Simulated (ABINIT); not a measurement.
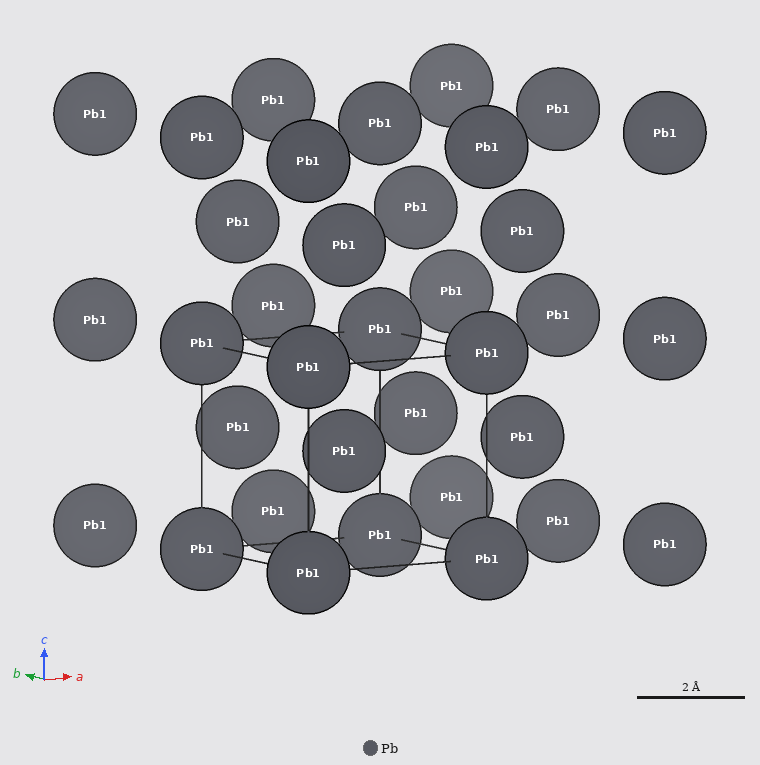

**Figure 1.** The structure (spheres-only view of the cell 2 times as large as that of the calculation, set on its symmetry axes, repeated 2 × 2 × 2, seen at an oblique angle; atoms are numbered from 1 in the order of the input). An atom can appear more than once, as a periodic image.

# Run report: Pb, elastic calculation (part 1 of 2)

The run: elastic calculation of Pb (Im-3m, 1 atom in the cell). Method and program: Kohn-Sham DFT of a periodic cell, PBEsol, PseudoDojo NC SR PBEsol v0.4.1 standard, no spin polarisation (ABINIT 10.8.3).

The structure derives from a Materials Project entry.

### The input
```
ndtset 2

pp_dirpath "./"
pseudos "Pb.upf"

acell 3*1.0
rprim
    -3.6814828754     3.6814828754     3.6814828754
     3.6814828754    -3.6814828754     3.6814828754
     3.6814828754     3.6814828754    -3.6814828754
ntypat 1
znucl 82
natom 1
typat 1
chkprim 0
chksymtnons 0
tolsym 1.0e-6
xred
            0.0            0.0            0.0

ecut 28.0
ecutsm 0.5

ngkpt 16 16 16
nshiftk 1
shiftk 0.0 0.0 0.0

ixc -116133

nband 15
occopt 6
tsmear 0.00499791

nstep 80

prteig 0
prtebands 0
prtwf 0
prtden 0
prtpot 0

kptopt1 1
tolvrs1 1.0e-15
prtwf1 1
tolwfr1 1.0e-14
nbdbuf1 4
nline1 6

rfphon2 1
rfstrs2 3
rfatpol2 1 1
rfdir2 1 1 1
getwfk2 1
kptopt2 2
nqpt2 1
qpt2 0.0 0.0 0.0
tolvrs2 1.0e-9
```

### File mrgddb.in
```
merged_DDB
Pb
2
runo_DS1_DDB
runo_DS2_DDB
```

### File anaddb.abi
```
ddb_filepath "merged_DDB"
output_file "anaddb.abo"
outdata_prefix "ana"
asr 1
chneut 0
dipdip 0
dieflag 0
enunit 0
elaflag 3
instrflag 1
eivec 1
nph1l 1
qph1l 0.0 0.0 0.0 1.0
```

Hardware: 4 threads of Arm Neoverse V1, 24 GiB of memory available, shared host.

Run as:
```bash
mpirun --bind-to none -np 4 abinit run.abi > log 2>&1
mrgddb < mrgddb.in > mrgddb.log 2>&1
anaddb anaddb.abi > anaddb.log 2>&1
```

### What the program printed
```
.Version 10.8.3 of ABINIT
 DATASET    1 : space group Im -3 m (#229); Bravais cI (body-center cubic)
================================================================================
 Values of the parameters that define the memory need for DATASET  1.
     intxc =       0    ionmov =       0      iscf =       7    lmnmax =       6
     lnmax =       6     mgfft =      32  mpssoang =       3    mqgrid =    3001
     natom =       1  nloc_mem =       1    nspden =       1   nspinor =       1
    nsppol =       1      nsym =      48    n1xccc =    2501    ntypat =       1
    occopt =       6   xclevel =       2
       mpw =        1441          nfft =       32768          nkpt =         145
================================================================================
================================================================================

 DATASET    2 : space group Im -3 m (#229); Bravais cI (body-center cubic)
================================================================================
 Values of the parameters that define the memory need for DATASET  2 (RF).
     intxc =       0      iscf =       7    lmnmax =       6     lnmax =       6
     mgfft =      32  mpssoang =       3    mqgrid =    3001     natom =       1
  nloc_mem =       1    nspden =       1   nspinor =       1    nsppol =       1
      nsym =      48    n1xccc =    2501    ntypat =       1    occopt =       6
   xclevel =       2
      nfft =       32768          nkpt =        2052
================================================================================
================================================================================

--------------------------------------------------------------------------------
------------- Echo of variables that govern the present computation ------------
--------------------------------------------------------------------------------
 -outvars: echo values of preprocessed input variables --------
            acell      1.0000000000E+00  1.0000000000E+00  1.0000000000E+00 Bohr
              amu      2.07200000E+02
          chkprim           0
      chksymtnons           0
             ecut      2.80000000E+01 Hartree
           ecutsm      5.00000000E-01 Hartree
           getwfk1          0
           getwfk2          1
                       outvar_i_n : Printing only first  50 k-points.
              ixc     -116133
           jdtset        1    2
                       outvar_i_n : Printing only first  50 k-points.
           kptopt1          1
           kptopt2          2
         kptrlatt       16    0    0      0   16    0      0    0   16
          kptrlen      1.02024246E+02
            natom           1
            nband1         15
            nband2         15
           nbdbuf1          4
           nbdbuf2          2
           ndtset           2
            ngfft          32      32      32
             nkpt1        145
             nkpt2       2052
            nline1          6
            nline2          4
             nqpt1          0
             nqpt2          1
            nstep          80
             nsym          48
           ntypat           1
                       prtocc : prtvol=0, do not print more k-points.
                       prtocc : prtvol=0, do not print more k-points.
           occopt           6
        optdriver1          0
        optdriver2          1
           prtden           0
        prtebands           0
           prteig           0
            prtwf1          1
            prtwf2          0
           rfphon1          0
           rfphon2          1
           rfstrs1          0
           rfstrs2          3
            rprim     -3.6814828754E+00  3.6814828754E+00  3.6814828754E+00
                       3.6814828754E+00 -3.6814828754E+00  3.6814828754E+00
                       3.6814828754E+00  3.6814828754E+00 -3.6814828754E+00
          spgroup         229
           tolsym      1.00000000E-06
           tolvrs1     1.00000000E-15
           tolvrs2     1.00000000E-09
           tolwfr1     1.00000000E-14
           tolwfr2     0.00000000E+00
           tsmear      4.99791000E-03 Hartree
            typat      1
                       outvars : Printing only first  50 k-points.
            znucl       82.00000

================================================================================

 chkinp: Checking input parameters for consistency, jdtset=   1.

 chkinp: Checking input parameters for consistency, jdtset=   2.

================================================================================
== DATASET  1 ==================================================================

--- !DatasetInfo
iteration_state: {dtset: 1, }
dimensions: {natom: 1, nkpt: 145, mband: 15, nsppol: 1, nspinor: 1, nspden: 1, mpw: 1441, }
cutoff_energies: {ecut:  28.0, pawecutdg:  -1.0, }
electrons: {nelect:   1.40000000E+01, charge:   0.00000000E+00, occopt:   6.00000000E+00, tsmear:   4.99791000E-03, }
meta: {optdriver: 0, ionmov: 0, optcell: 0, iscf: 7, paral_kgb: 0, }
...

 Real(R)+Recip(G) space primitive vectors, cartesian coordinates (Bohr,Bohr^-1):
 R(1)= -3.6814829  3.6814829  3.6814829  G(1)=  0.0000000  0.1358148  0.1358148
 R(2)=  3.6814829 -3.6814829  3.6814829  G(2)=  0.1358148  0.0000000  0.1358148
 R(3)=  3.6814829  3.6814829 -3.6814829  G(3)=  0.1358148  0.1358148  0.0000000
 Unit cell volume ucvol=  1.9958521E+02 bohr^3
 Angles (23,13,12)=  1.09471221E+02  1.09471221E+02  1.09471221E+02 degrees

 getcut: wavevector=  0.0000  0.0000  0.0000  ngfft=  32  32  32
         ecut(hartree)=     28.000   => boxcut(ratio)=   2.10885

--- Pseudopotential description ------------------------------------------------
- pspini: atom type   1  psp file is ./Pb.upf
  82.00000  14.00000  180301                  znucl, zion, pspdat
12 -116133 2 -1 1678                          pspcod,pspxc,lmax,lloc,mmax
     nproj     2     2     2

   6.20574474E+02                                ecore*ucvol(ha*bohr**3)
--------------------------------------------------------------------------------

================================================================================

--- !BeginCycle
iteration_state: {dtset: 1, }
solver: {iscf: 7, nstep: 80, nline: 6, wfoptalg: 0, }
tolerances: {tolwfr: 1.00E-14, tolvrs: 1.00E-15, }
...

     iter   Etot(hartree)      deltaE(h)  residm     vres2
 ETOT  1  -70.254553005844    -7.025E+01 3.431E-02 3.770E+00
 ETOT  2  -70.267791723028    -1.324E-02 5.049E-07 6.695E-01
 ETOT  3  -70.267979832005    -1.881E-04 6.589E-06 4.396E-03
 ETOT  4  -70.267980961725    -1.130E-06 5.403E-08 1.933E-05
 ETOT  5  -70.267980963975    -2.250E-09 2.091E-10 4.171E-07
 ETOT  6  -70.267980964050    -7.452E-11 2.980E-12 1.646E-09
 ETOT  7  -70.267980964048     1.691E-12 2.085E-14 9.195E-11
 ETOT  8  -70.267980964049    -8.384E-13 9.797E-15 7.259E-12
 ETOT  9  -70.267980964050    -5.684E-13 9.999E-15 5.489E-13
 ETOT 10  -70.267980964049     4.263E-13 9.937E-15 3.769E-15
 ETOT 11  -70.267980964051    -1.705E-12 9.977E-15 3.326E-18

 At SCF step   11  max residual=  9.98E-15 < tolwfr=  1.00E-14 AND vres2   =  3.33E-18 < tolvrs=  1.00E-15 =>converged.

 Cartesian components of stress tensor (hartree/bohr^3)
  sigma(1 1)= -1.87152812E-05  sigma(3 2)=  0.00000000E+00
  sigma(2 2)= -1.87152812E-05  sigma(3 1)=  0.00000000E+00
  sigma(3 3)= -1.87152812E-05  sigma(2 1)=  0.00000000E+00

--- !ResultsGS
iteration_state: {dtset: 1, }
comment   : Summary of ground state results
lattice_vectors:
- [ -3.6814829,   3.6814829,   3.6814829, ]
- [  3.6814829,  -3.6814829,   3.6814829, ]
- [  3.6814829,   3.6814829,  -3.6814829, ]
lattice_lengths: [   6.37652,    6.37652,    6.37652, ]
lattice_angles: [109.471, 109.471, 109.471, ] # degrees, (23, 13, 12)
lattice_volume:   1.9958521E+02
convergence: {deltae: -1.705E-12, res2:  3.326E-18, residm:  9.977E-15, diffor: null, }
etotal    :  -7.02679810E+01
entropy   :   0.00000000E+00
fermie    :   2.06897036E-01
cartesian_stress_tensor: # hartree/bohr^3
- [ -1.87152812E-05,   0.00000000E+00,   0.00000000E+00, ]
- [  0.00000000E+00,  -1.87152812E-05,   0.00000000E+00, ]
- [  0.00000000E+00,   0.00000000E+00,  -1.87152812E-05, ]
pressure_GPa:   5.5062E-01
xred      :
- [  0.0000E+00,   0.0000E+00,   0.0000E+00, Pb]
cartesian_forces: # hartree/bohr
- [ -0.00000000E+00,  -0.00000000E+00,  -0.00000000E+00, ]
force_length_stats: {min:   0.00000000E+00, max:   0.00000000E+00, mean:   0.00000000E+00, }
...

 Integrated electronic density in atomic spheres:
 ------------------------------------------------
 Atom  Sphere_radius  Integrated_density
    1        2.00000         10.09189299
================================================================================

 ----iterations are completed or convergence reached----

 Mean square residual over all n,k,spin=   25.239E-16; max=  99.773E-16
 reduced coordinates (array xred) for    1 atoms
       0.000000000000      0.000000000000      0.000000000000
 rms dE/dt=  0.0000E+00; max dE/dt=  0.0000E+00; dE/dt below (all hartree)
    1       0.000000000000      0.000000000000      0.000000000000

 cartesian coordinates (angstrom) at end:
    1      0.00000000000000     0.00000000000000     0.00000000000000

 cartesian forces (hartree/bohr) at end:
    1     -0.00000000000000    -0.00000000000000    -0.00000000000000
 frms,max,avg= 0.0000000E+00 0.0000000E+00   0.000E+00  0.000E+00  0.000E+00 h/b

 cartesian forces (eV/Angstrom) at end:
    1     -0.00000000000000    -0.00000000000000    -0.00000000000000
 frms,max,avg= 0.0000000E+00 0.0000000E+00   0.000E+00  0.000E+00  0.000E+00 e/A
 length scales=  1.000000000000  1.000000000000  1.000000000000 bohr
              =  0.529177210544  0.529177210544  0.529177210544 angstroms
 Fermi (or HOMO) energy (hartree) =   0.20690   Average Vxc (hartree)=  -0.39717
 Eigenvalues (hartree) for nkpt= 145  k points:
 kpt#   1, nband= 15, wtk=  0.00024, kpt=  0.0000  0.0000  0.0000 (reduced coord)
  -0.42339   -0.42339   -0.42339   -0.41388   -0.41388   -0.23398    0.49390    0.49390
   0.49390    0.62747    0.62747    0.62747    0.65395    0.70835    0.70835
      occupation numbers for kpt#   1
   2.00000    2.00000    2.00000    2.00000    2.00000    2.00000    0.00000    0.00000
   0.00000    0.00000    0.00000    0.00000    0.00000    0.00000    0.00000
 prteigrs : prtvol=0 or 1, do not print more k-points.

--- !EnergyTerms
iteration_state     : {dtset: 1, }
comment             : Components of total free energy in Hartree
kinetic             :  3.44672277268211E+01
hartree             :  1.23480538340016E+01
xc                  : -1.98186896894256E+01
Ewald energy        : -4.84376663049330E+01
psp_core            :  3.10932101946859E+00
local_psp           : -3.76273565939150E+01
non_local_psp       : -1.43088690148627E+01
internal            : -7.02679790228452E+01
'-kT*entropy'       : -1.94120567080515E-06
total_energy        : -7.02679809640508E+01
total_energy_eV     : -1.91208917073803E+03
band_energy         : -4.12021092067492E+00
...

 Cartesian components of stress tensor (hartree/bohr^3)
  sigma(1 1)= -1.87152812E-05  sigma(3 2)=  0.00000000E+00
  sigma(2 2)= -1.87152812E-05  sigma(3 1)=  0.00000000E+00
  sigma(3 3)= -1.87152812E-05  sigma(2 1)=  0.00000000E+00

-Cartesian components of stress tensor (GPa)         [Pressure=  5.5062E-01 GPa]
- sigma(1 1)= -5.50622582E-01  sigma(3 2)=  0.00000000E+00
- sigma(2 2)= -5.50622582E-01  sigma(3 1)=  0.00000000E+00
- sigma(3 3)= -5.50622582E-01  sigma(2 1)=  0.00000000E+00

================================================================================
== DATASET  2 ==================================================================

--- !DatasetInfo
iteration_state: {dtset: 2, }
dimensions: {natom: 1, nkpt: 2052, mband: 15, nsppol: 1, nspinor: 1, nspden: 1, mpw: 1441, }
cutoff_energies: {ecut:  28.0, pawecutdg:  -1.0, }
electrons: {nelect:   1.40000000E+01, charge:   0.00000000E+00, occopt:   6.00000000E+00, tsmear:   4.99791000E-03, }
meta: {optdriver: 1, rfphon: 1, rfstrs: 3, }
...

 mkfilename : getwfk/=0, take file _WFK from output of DATASET   1.

 Real(R)+Recip(G) space primitive vectors, cartesian coordinates (Bohr,Bohr^-1):
 R(1)= -3.6814829  3.6814829  3.6814829  G(1)=  0.0000000  0.1358148  0.1358148
 R(2)=  3.6814829 -3.6814829  3.6814829  G(2)=  0.1358148  0.0000000  0.1358148
 R(3)=  3.6814829  3.6814829 -3.6814829  G(3)=  0.1358148  0.1358148  0.0000000
 Unit cell volume ucvol=  1.9958521E+02 bohr^3
 Angles (23,13,12)=  1.09471221E+02  1.09471221E+02  1.09471221E+02 degrees
 setup1 : take into account q-point for computing boxcut.

 getcut: wavevector=  0.0000  0.0000  0.0000  ngfft=  32  32  32
         ecut(hartree)=     28.000   => boxcut(ratio)=   2.10885
```

Time and hardware: the PBEsol elastic-constant run behind this took 7.4 min of wall time on 4 MPI ranks of Arm Neoverse V1. The machine was shared with other jobs.
